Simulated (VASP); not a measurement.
# BaCd₂As₂: crystal structure

BaCd₂As₂ in the trigonal space group P3̄m1, with a = 4.502 Å and c = 7.625 Å. Cell and atoms were relaxed with PBEsol in VASP.

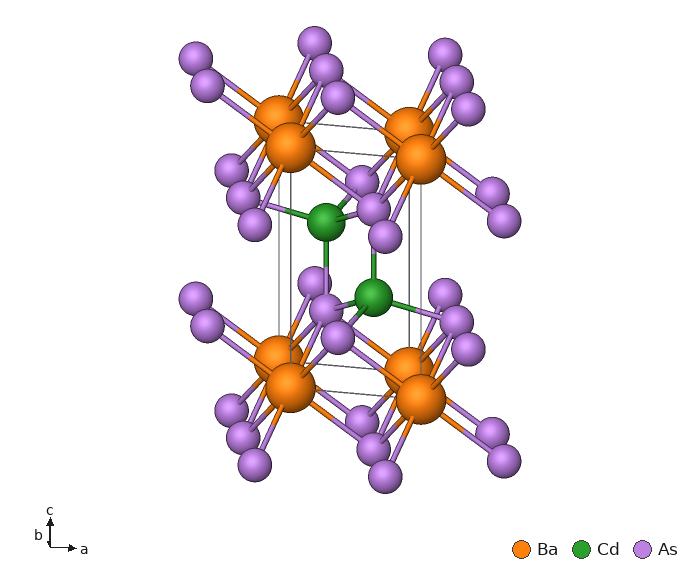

The frame is the conventional cell. Atoms beyond the cell are drawn where they complete the neighbours of those inside.

Each Ba has six As neighbours, 3.28 Å away, at the corners of an octahedron. Around each Cd lie four As, at the corners of a tetrahedron, 2.73–2.80 Å away. The BaAs₆ octahedra share edges with one another. The CdAs₄ tetrahedra share edges and corners with one another. Each As is bound to three Ba and four Cd. Taken together, the bonds run through the whole crystal in three dimensions.

With 1 formula unit in a cell of 133.9 Å³ the density is 6.35 g/cm³.

Measured cost: 19 s on 4 MPI ranks of Intel Xeon 6975P-C (Granite Rapids), shared host (VASP, cell relaxation, PBEsol, BaCd2As2, 5 atoms, k-mesh 7×7×4, cutoff 400 eV).
